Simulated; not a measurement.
# MgS: gap against strain, [110]

Niningerite (MgS), cubic, space group Fm3̄m (No. 225), a = 5.128 Å. The crystal was stretched or squeezed along [110] and left free in the directions perpendicular to that; bands by Quantum ESPRESSO with LDA. The gap is that between the band edges, searched over the whole zone.

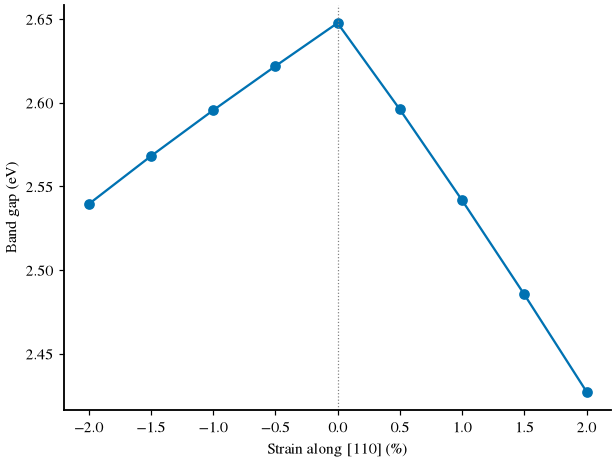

Strain of either sign narrows the gap from its 2.65 eV at rest: compression by 52 meV per percent, stretching by 103 meV per percent, taken from the steps next to rest. Such a kink is the mark of degenerate band edges: strain makes directions of the cubic crystal unequal, the levels or valleys part, and the one that moves into the gap sets it. The gap itself is probably too small, as LDA gaps mostly are.

Values given without a source come from calculations.

Measured cost of this study's runs, whether or not they are used above (Quantum ESPRESSO's pw.x, LDA, MgS, 2 atoms, cutoff 45 Ry), all on 4 MPI ranks of Arm Neoverse N1, shared host:

| run | k-mesh | dense mesh | runs | wall time |
| --- | --- | --- | --- | --- |
| SCF | 6×6×6 | – | 20 | 3.5 to 7.7 s each |
| cell relaxation | 6×6×6 | – | 1 | 15 s |
| states at fixed density | 16×16×16 | 16×16×16 | 1 | 16 s |
| bands at fixed density | – | – | 18 | 6.5 to 19 s each |
| states at fixed density | 8×8×8 | 8×8×8 | 8 | 11 to 12 s each |

Each time is that of one step. Some steps read the files of earlier runs, which need not all be listed here.

[This study's Quantum ESPRESSO runs used version 7.5.]
